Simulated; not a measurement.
# HfB: biaxial against axial strain, part 2 of 2

Aim: for HfB, strain the cell in the xy plane and along z independently.

DFT PBE, scalar-relativistic, plane waves, PAW.

## (8) At p = 0.000, q = 0.080

input.yaml

```yaml
crystal:
  lattice:
    - [0.0, 2.31, 2.4948]
    - [2.31, 0.0, 2.4948]
    - [2.31, 2.31, 0.0]
  atoms:
    - { symbol: Hf, position: [0.5, 0.5, 0.5] }
    - { symbol: B, position: [0.0, 0.0, 0.0] }
basis:
  ecutwfc: 420
kpoints:
  mp_grid: { grid: [18, 18, 18] }
hamiltonian:
  xc: pbe
scf:
  occupations: { method: gaussian, width: 0.15 }
output:
  forces: true
  stress: true
  eigenvalues: true
```

Log:

```text
[... 31 lines left out ...]
SCF 1 converged in 6 iterations: F = -15877.932857 eV  dr2 = 1.28e-8
SCF converged after 6 iterations
Free energy (F): -15877.932857 eV
Harris-Foulkes:  -15877.932857 eV  (|F-HF|=1.20e-10)
Internal energy: -15877.921412 eV  (E = F + TS)
E sigma→0 (E₀):  -15877.927135 eV
Entropy (-TS):   -0.011445 eV (-5.722 meV/atom)
Fermi energy:    18.117811 eV
--- Per-component energies (eV) ---
  E_band       = 68.587772
  E_kinetic    = 473.838624
  E_local      = -5223.837829  (includes V_loc(G=0)·N_el)
  E_nonlocal   = -1230.512320
  E_hartree    = 2468.718379
  E_xc         = -333.295473
  E_vxc        = -305.867439  (∫ρ·V_xc dr)
  E_paw        = -7007.432981  (= ΣΔE_a)
  E_vpaw       = 1417.537212  (= ΣTr[D̂ρ^β])
  E_aug_tail   = -0.000004  (compensation charges beyond the density's cutoff)
  E_ewald      = -5025.399806
  E_smearing   = -0.011445  (= −TS)
  E_closure    = -0.000000  (closes the sum)
  Σ components = -15877.932857   (vs F -15877.932857, Δ=0.00e0)
--- Forces (eV/Å), atoms counted from 1 ---
  atom   1  Hf     0.00000000     0.00000000     0.00000000
  atom   2  B     -0.00000000     0.00000000     0.00000000
  max |Σ_I F_I| component: 9.94e-29 eV/Å
--- Stress (GPa, compression-positive) ---
       22.904495       0.000000       0.000000
        0.000000      22.904495       0.000000
        0.000000       0.000000      -6.654528
  P = ⅓ Tr σ = 13.0515 GPa (130.515 kbar)
--- Band table (eV; the first three rows and the last of 480) ---
  k-point 0: bands = ["-42.1227", "-10.6699", "-10.6323", "-10.6323", "7.8769", "7.8838", "7.8941", "7.8941", "7.9525", "7.9606", "7.9606", "8.7832", "19.6411", "20.5156", "20.5156", "21.3682", "21.6234", "22.0481", "22.0481"]
  k-point 1: bands = ["-42.1218", "-10.6774", "-10.6452", "-10.6330", "7.8778", "7.8848", "7.8938", "7.8955", "7.9516", "7.9589", "7.9604", "8.8655", "19.5424", "20.1549", "20.4889", "20.8622", "21.3065", "22.0950", "22.5595"]
  k-point 2: bands = ["-42.1190", "-10.7153", "-10.6660", "-10.6353", "7.8793", "7.8879", "7.8941", "7.8995", "7.9488", "7.9539", "7.9602", "9.1075", "19.1083", "19.4319", "20.0271", "20.7667", "21.0459", "22.3827", "23.6079"]
  k-point 479: bands = ["-42.0889", "-11.1404", "-10.7832", "-10.7832", "7.9156", "7.9203", "7.9203", "7.9234", "7.9268", "7.9268", "7.9276", "11.3863", "16.4481", "17.2361", "20.6477", "20.6477", "23.7843", "25.2779", "25.2779"]
```

Run time: 8.2 s. Hardware: 1 thread of an x86-64 CPU, shared host; peak memory 0.54 GiB.

## (9) Point p = 0.080, q = -0.080

Changes to input.yaml since step 8:

```diff
@@ -2,5 +2,5 @@
   lattice:
-    - [0.0, 2.31, 2.4948]
-    - [2.31, 0.0, 2.4948]
-    - [2.31, 2.31, 0.0]
+    - [0.0, 2.4948, 2.1252]
+    - [2.4948, 0.0, 2.1252]
+    - [2.4948, 2.4948, 0.0]
   atoms:
```

Log:

```text
Warning: RAYON_NUM_THREADS=1 ignored (pool sized by the plan → 1); use --threads N
Engine: dft, x86_64-unknown-linux-gnu
Pseudopotentials: kind: paw
Pseudopotential: Hf, paw, valence charge 26, recommended cutoff 420 eV (normal), Hf.paw
Pseudopotential: B, paw, valence charge 3, recommended cutoff 420 eV (normal), B.paw
Functional definition: PBE
  parameter kappa = 0.804
  parameter beta = 0.06672455060314922
  exchange = pbe_x(kappa = kappa, mu = beta*pi^2/3)
  correlation = pbe_c(beta = beta)
Crystal: 2 atoms, lattice volume = 26.455 Å³
Basis set: ecut = 420 eV, 511 PW (Γ), exchange–correlation on 48×48×48 points (8 copies of the dense FFT grid, shifted against one another)
Bands: 19, of which v1, the nominal top of the filled ones, is band 15 counted from 1 (14 counted from 0)
Symmetry: 16 space group operations
Space group: I4/mmm (ITA 139), of the structure as read, at distance tolerance 3.0e-5 Å
k-points: 480 of 5832
Non-local potential: Hf, projectors of the file, l = 0: 3, l = 1: 2, l = 2: 2, l = 3: 3
Non-local potential: B, projectors of the file, l = 0: 2, l = 1: 2, l = 2: 1
PAW form: soft (Blöchl's): semilocal exchange-correlation on the pseudo side does not see the compensation charge
PAW one-centre angular grid: Hf, 590 points (default); XC on 64 Gauss nodes
PAW one-centre angular grid: B, 110 points (default); XC on 64 Gauss nodes
Initial density: superposition of atomic densities (neutral atoms: chi_scale 0, normalization atom), corrected by the library's trained network
Initial wavefunctions: pseudopotential atomic-orbital guess
Functional: x = pbe(κ = 0.804, μ = 0.2195149727645171), c = pbe(β = 0.06672455060314922)
SCF iter   1: F=—  HF=-15877.438325 eV  |F-HF|=—  |Δ(HF+E_count)|=         —  Δρ=2.48e-3  dr2=1.23e-3  ethr=1.77e-3  ⟨swp⟩=4.7  Hψ=37068  notcnv=0
preconditioner: auto → Kerker (q_TF=auto, 2.770 Å⁻¹)  [metal: Δε(μ)=0.012 eV  Ē_g=17.894 eV  σ=0.150 eV  W_gap=0.04  n_scr=12 (ndim 8)  ℏωp=37.5 eV  f_vac=0.000  D(μ)=1.44/eV (n_scr^D=14)]
SCF iter   2: F=—  HF=-15877.438316 eV  |F-HF|=—  |Δ(HF+E_count)|=   9.43e-6  Δρ=1.46e-3  dr2=4.57e-4  ethr=4.26e-6  ⟨swp⟩=2.0  Hψ=15913  notcnv=0
SCF iter   3: F=—  HF=-15877.438262 eV  |F-HF|=—  |Δ(HF+E_count)|=   5.38e-5  Δρ=2.89e-4  dr2=2.74e-5  ethr=1.58e-6  ⟨swp⟩=2.3  Hψ=15194  notcnv=0
SCF iter   4: F=—  HF=-15877.438249 eV  |F-HF|=—  |Δ(HF+E_count)|=   1.24e-5  Δρ=2.05e-4  dr2=9.77e-6  ethr=9.46e-8  ⟨swp⟩=2.0  Hψ=15944  notcnv=0  defer=1
SCF iter   5: F=—  HF=-15877.438252 eV  |F-HF|=—  |Δ(HF+E_count)|=   2.89e-6  Δρ=5.16e-5  dr2=4.09e-7  ethr=3.37e-8  ⟨swp⟩=2.0  Hψ=15645  notcnv=0  defer=1
SCF iter   6: F=-15877.438252 eV  HF=-15877.438252 eV  |F-HF|=9.95e-9  |Δ(HF+E_count)|=   6.10e-8  Δρ=1.08e-5  dr2=1.68e-8  ethr=3.45e-10  ⟨swp⟩=6.1  Hψ=41912  notcnv=0
SCF 1 converged in 6 iterations: F = -15877.438252 eV  dr2 = 1.68e-8
SCF converged after 6 iterations
Free energy (F): -15877.438252 eV
Harris-Foulkes:  -15877.438252 eV  (|F-HF|=9.95e-9)
Internal energy: -15877.421986 eV  (E = F + TS)
E sigma→0 (E₀):  -15877.430119 eV
Entropy (-TS):   -0.016267 eV (-8.133 meV/atom)
Fermi energy:    18.346648 eV
--- Per-component energies (eV) ---
  E_band       = 72.015079
  E_kinetic    = 476.227077
  E_local      = -5224.850708  (includes V_loc(G=0)·N_el)
  E_nonlocal   = -1230.106862
  E_hartree    = 2470.520446
  E_xc         = -333.957258
  E_vxc        = -306.724318  (∫ρ·V_xc dr)
  E_paw        = -7007.925612  (= ΣΔE_a)
  E_vpaw       = 1416.428300  (= ΣTr[D̂ρ^β])
  E_aug_tail   = -0.000004  (compensation charges beyond the density's cutoff)
  E_ewald      = -5027.329065
  E_smearing   = -0.016267  (= −TS)
  E_closure    = 0.000000  (closes the sum)
  Σ components = -15877.438252   (vs F -15877.438252, Δ=0.00e0)
--- Forces (eV/Å), atoms counted from 1 ---
  atom   1  Hf     0.00000000    -0.00000000    -0.00000000
  atom   2  B      0.00000000     0.00000000    -0.00000000
  max |Σ_I F_I| component: 1.31e-28 eV/Å
--- Stress (GPa, compression-positive) ---
       -3.141637       0.000000      -0.000000
        0.000000      -3.141637      -0.000000
       -0.000000      -0.000000      63.616194
  P = ⅓ Tr σ = 19.1110 GPa (191.110 kbar)
--- Band table (eV; the first three rows and the last of 480) ---
  k-point 0: bands = ["-41.9895", "-10.6171", "-10.4954", "-10.4954", "8.0141", "8.0141", "8.0197", "8.0215", "8.0819", "8.0819", "8.1048", "8.9037", "19.8606", "19.8606", "21.1894", "21.5890", "21.7262", "21.7262", "21.9688"]
  k-point 1: bands = ["-41.9885", "-10.6256", "-10.5048", "-10.4994", "8.0145", "8.0157", "8.0207", "8.0218", "8.0807", "8.0814", "8.1035", "8.9881", "19.6718", "19.7386", "20.7680", "20.9543", "21.6083", "22.4255", "22.4437"]
  k-point 2: bands = ["-41.9856", "-10.6571", "-10.5242", "-10.5107", "8.0137", "8.0202", "8.0239", "8.0247", "8.0775", "8.0795", "8.1003", "9.2363", "19.1008", "19.2345", "20.2377", "20.7426", "21.5597", "22.7234", "23.4920"]
  k-point 479: bands = ["-41.9324", "-11.1217", "-10.7996", "-10.7996", "8.0304", "8.0304", "8.0337", "8.0477", "8.0777", "8.0848", "8.0848", "11.8284", "17.0974", "18.6557", "19.6376", "19.6376", "24.2910", "25.1877", "25.1877"]
```

Wall time 7.8 s (1 thread of an x86-64 CPU, shared host); peak memory 0.52 GiB.

## (10) Point p = 0.080, q = 0.000

Changes to input.yaml since step 9:

```diff
@@ -2,4 +2,4 @@
   lattice:
-    - [0.0, 2.4948, 2.1252]
-    - [2.4948, 0.0, 2.1252]
+    - [0.0, 2.4948, 2.31]
+    - [2.4948, 0.0, 2.31]
     - [2.4948, 2.4948, 0.0]
```

Log:

```text
Warning: RAYON_NUM_THREADS=1 ignored (pool sized by the plan → 1); use --threads N
Engine: dft, x86_64-unknown-linux-gnu
Pseudopotentials: kind: paw
Pseudopotential: Hf, paw, valence charge 26, recommended cutoff 420 eV (normal), Hf.paw
Pseudopotential: B, paw, valence charge 3, recommended cutoff 420 eV (normal), B.paw
Functional definition: PBE
  parameter kappa = 0.804
  parameter beta = 0.06672455060314922
  exchange = pbe_x(kappa = kappa, mu = beta*pi^2/3)
  correlation = pbe_c(beta = beta)
Crystal: 2 atoms, lattice volume = 28.755 Å³
Basis set: ecut = 420 eV, 567 PW (Γ), exchange–correlation on 48×48×48 points (8 copies of the dense FFT grid, shifted against one another)
Bands: 19, of which v1, the nominal top of the filled ones, is band 15 counted from 1 (14 counted from 0)
Symmetry: 16 space group operations
Space group: I4/mmm (ITA 139), of the structure as read, at distance tolerance 3.1e-5 Å
k-points: 480 of 5832
Non-local potential: Hf, projectors of the file, l = 0: 3, l = 1: 2, l = 2: 2, l = 3: 3
Non-local potential: B, projectors of the file, l = 0: 2, l = 1: 2, l = 2: 1
PAW form: soft (Blöchl's): semilocal exchange-correlation on the pseudo side does not see the compensation charge
PAW one-centre angular grid: Hf, 590 points (default); XC on 64 Gauss nodes
PAW one-centre angular grid: B, 110 points (default); XC on 64 Gauss nodes
Initial density: superposition of atomic densities (neutral atoms: chi_scale 0, normalization atom), corrected by the library's trained network
Initial wavefunctions: pseudopotential atomic-orbital guess
Functional: x = pbe(κ = 0.804, μ = 0.2195149727645171), c = pbe(β = 0.06672455060314922)
SCF iter   1: F=—  HF=-15877.995205 eV  |F-HF|=—  |Δ(HF+E_count)|=         —  Δρ=2.23e-3  dr2=1.33e-3  ethr=1.77e-3  ⟨swp⟩=4.0  Hψ=35461  notcnv=0
preconditioner: auto → Kerker (q_TF=auto, 2.732 Å⁻¹)  [metal: Δε(μ)=0.003 eV  Ē_g=17.698 eV  σ=0.150 eV  W_gap=0.01  n_scr=14 (ndim 8)  ℏωp=36.0 eV  f_vac=0.000  D(μ)=1.24/eV (n_scr^D=14)]
SCF iter   2: F=—  HF=-15877.995198 eV  |F-HF|=—  |Δ(HF+E_count)|=   6.66e-6  Δρ=1.42e-3  dr2=5.67e-4  ethr=4.59e-6  ⟨swp⟩=2.0  Hψ=14648  notcnv=0
SCF iter   3: F=—  HF=-15877.995155 eV  |F-HF|=—  |Δ(HF+E_count)|=   4.26e-5  Δρ=2.80e-4  dr2=2.75e-5  ethr=1.96e-6  ⟨swp⟩=3.0  Hψ=15796  notcnv=0
SCF iter   4: F=—  HF=-15877.995157 eV  |F-HF|=—  |Δ(HF+E_count)|=   1.84e-6  Δρ=2.35e-4  dr2=1.12e-5  ethr=9.48e-8  ⟨swp⟩=2.0  Hψ=15970  notcnv=0
SCF iter   5: F=—  HF=-15877.995151 eV  |F-HF|=—  |Δ(HF+E_count)|=   6.18e-6  Δρ=7.02e-5  dr2=1.03e-6  ethr=3.87e-8  ⟨swp⟩=2.0  Hψ=12369  notcnv=0
SCF iter   6: F=—  HF=-15877.995151 eV  |F-HF|=—  |Δ(HF+E_count)|=   3.92e-7  Δρ=9.66e-6  dr2=1.58e-8  ethr=3.45e-10  ⟨swp⟩=3.5  Hψ=40042  notcnv=0
SCF iter   7: F=-15877.995151 eV  HF=-15877.995151 eV  |F-HF|=5.82e-11  |Δ(HF+E_count)|=   6.06e-9  Δρ=2.57e-6  dr2=1.06e-9  ethr=5.45e-11  ⟨swp⟩=4.1  Hψ=30497  notcnv=0
SCF 1 converged in 7 iterations: F = -15877.995151 eV  dr2 = 1.06e-9
SCF converged after 7 iterations
Free energy (F): -15877.995151 eV
Harris-Foulkes:  -15877.995151 eV  (|F-HF|=5.82e-11)
Internal energy: -15877.981200 eV  (E = F + TS)
E sigma→0 (E₀):  -15877.988175 eV
Entropy (-TS):   -0.013951 eV (-6.975 meV/atom)
Fermi energy:    16.662809 eV
--- Per-component energies (eV) ---
  E_band       = 19.017649
  E_kinetic    = 468.675981
  E_local      = -5423.404930  (includes V_loc(G=0)·N_el)
  E_nonlocal   = -1231.292585
  E_hartree    = 2544.200480
  E_xc         = -331.477567
  E_vxc        = -303.476647  (∫ρ·V_xc dr)
  E_paw        = -7006.231443  (= ΣΔE_a)
  E_vpaw       = 1420.113162  (= ΣTr[D̂ρ^β])
  E_aug_tail   = -0.000004  (compensation charges beyond the density's cutoff)
  E_ewald      = -4898.451131
  E_smearing   = -0.013951  (= −TS)
  E_closure    = 0.000000  (closes the sum)
  Σ components = -15877.995151   (vs F -15877.995151, Δ=0.00e0)
--- Forces (eV/Å), atoms counted from 1 ---
  atom   1  Hf     0.00000000    -0.00000000    -0.00000000
  atom   2  B      0.00000000     0.00000000    -0.00000000
  max |Σ_I F_I| component: 1.07e-28 eV/Å
--- Stress (GPa, compression-positive) ---
       -9.763654       0.000000      -0.000000
        0.000000      -9.763654      -0.000000
       -0.000000      -0.000000      15.705075
  P = ⅓ Tr σ = -1.2741 GPa (-12.741 kbar)
--- Band table (eV; the first three rows and the last of 480) ---
  k-point 0: bands = ["-43.9362", "-12.4703", "-12.4703", "-12.4522", "6.0638", "6.0678", "6.0678", "6.0869", "6.1226", "6.1226", "6.1286", "7.5894", "18.4275", "18.4275", "19.1987", "19.8662", "20.1010", "20.1010", "20.4387"]
  k-point 1: bands = ["-43.9356", "-12.4800", "-12.4725", "-12.4562", "6.0645", "6.0679", "6.0688", "6.0873", "6.1217", "6.1222", "6.1278", "7.6641", "18.2314", "18.3549", "19.0040", "19.2901", "19.6016", "20.4149", "20.9024"]
  k-point 2: bands = ["-43.9337", "-12.5147", "-12.4787", "-12.4604", "6.0660", "6.0686", "6.0719", "6.0888", "6.1193", "6.1200", "6.1265", "7.8846", "17.6497", "17.9335", "18.4276", "19.1572", "19.4519", "20.6560", "21.9093"]
  k-point 479: bands = ["-43.9031", "-12.8353", "-12.6548", "-12.6548", "6.0751", "6.0751", "6.0822", "6.1051", "6.1150", "6.1200", "6.1200", "10.4354", "15.8213", "15.9347", "18.2077", "18.2077", "22.0101", "23.2089", "23.2089"]
```

Run time: 8.9 s. Hardware: 1 thread of an x86-64 CPU, shared host; peak memory 0.56 GiB.

## (11) All points together

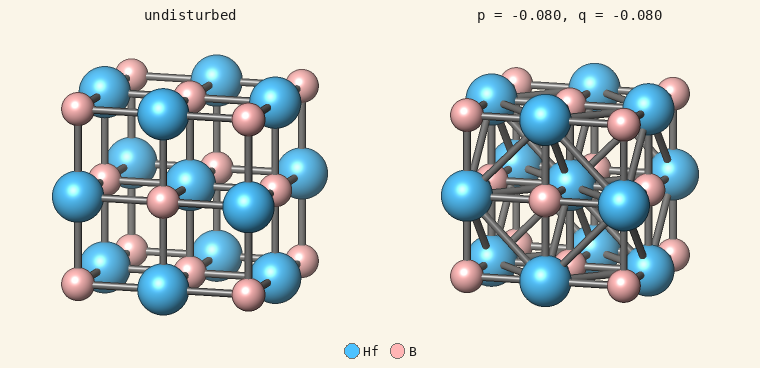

The undisturbed cell and the costliest point of the scan, at one scale, with neighbouring cells.

Energy above the undisturbed cell in meV/atom; points alike by symmetry are filled in, and a dash was not computed:

| p \ q | -0.080 | -0.040 | 0.000 | 0.040 | 0.080 |
| --- | --- | --- | --- | --- | --- |
| -0.080 | 1249.7 | – | 789.2 | – | 664.8 |
| -0.040 | – | – | – | – | – |
| 0.000 | 367.8 | – | 0.0 | – | -58.7 |
| 0.040 | – | – | – | – | – |
| 0.080 | 188.6 | – | -89.8 | – | – |

Pressure in GPa:

| p \ q | -0.080 | -0.040 | 0.000 | 0.040 | 0.080 |
| --- | --- | --- | --- | --- | --- |
| -0.080 | 133.8 | – | 92.8 | – | 67.5 |
| -0.040 | – | – | – | – | – |
| 0.000 | 58.2 | – | 29.8 | – | 13.1 |
| 0.040 | – | – | – | – | – |
| 0.080 | 19.1 | – | -1.3 | – | – |

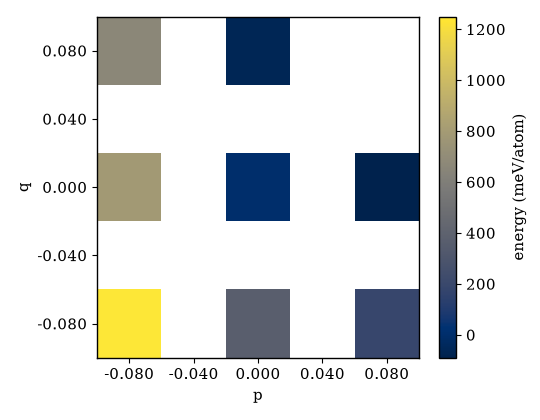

The energy map; blank cells were not computed.

## (12) Summary of results

This closing draws on all 2 parts.

| quantity | value |
| --- | --- |
| highest point | 1249.7 meV/atom at (p, q) = (-0.080, -0.080) |
| lowest point away from the origin | -89.8 meV/atom at (0.080, 0.000) |

What this shows: Of the points run, the lowest is (0.080, 0.000), 89.8 meV/atom below the undisturbed cell, which was taken as given and not relaxed at this level. The runs treat Hf without spin-orbit coupling.
